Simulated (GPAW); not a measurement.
# Momentum dependence of losses in CdTe

CdTe in the cubic space group F4̄3m; a = 6.410 Å. GPAW computed the loss function with LDA in the random-phase approximation, with local fields, on 12 × 12 × 12 k-points and with Lorentzian lines of 0.30 eV full width. Each curve belongs to one momentum that the fast electron hands over, and is widened by a Gaussian of 0.8 eV, much as a spectrometer would do.

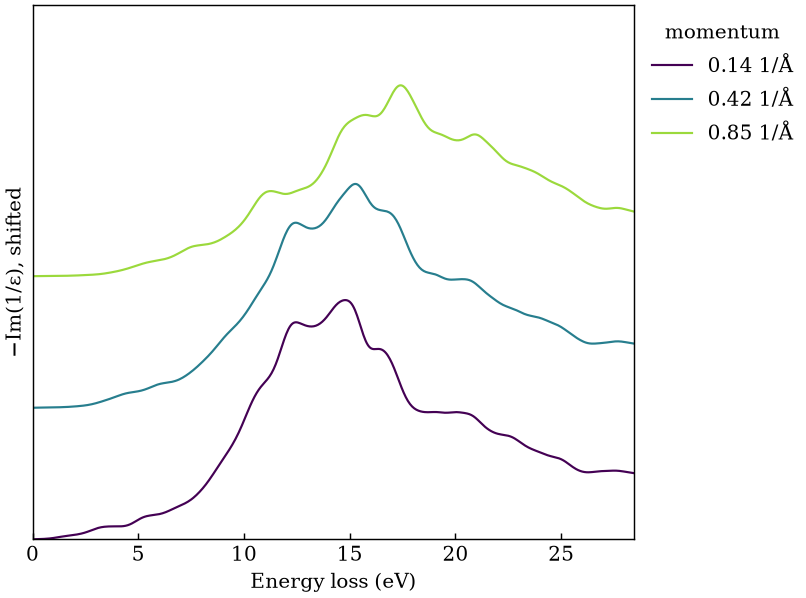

| momentum (1/Å) | highest point (eV) | its height |
| --- | --- | --- |
| 0.14 | 14.8 | 1.48 |
| 0.42 | 15.2 | 1.39 |
| 0.85 | 17.4 | 1.18 |

The highest point moves up with momentum, from 14.8 to 17.4 eV. Such a step can come from weight that passes from one maximum to another, rather than from one excitation that shifts. The momentum points along a body diagonal of the cube.

Measured cost of this study's runs, whether or not they are used above (GPAW, LDA, CdTe, 2 atoms, cutoff 450 eV), all on 1 thread of Arm Neoverse V2, shared host:

| run | k-mesh | local-field cutoff | wall time |
| --- | --- | --- | --- |
| SCF | 6×6×6 | – | 5.2 s |
| states at fixed density | 12×12×12 | – | 2.1 min |
| loss spectrum | 12×12×12 | 50 eV | 69 s |

Each time is that of one step. Some steps read the files of earlier runs, which need not all be listed here.
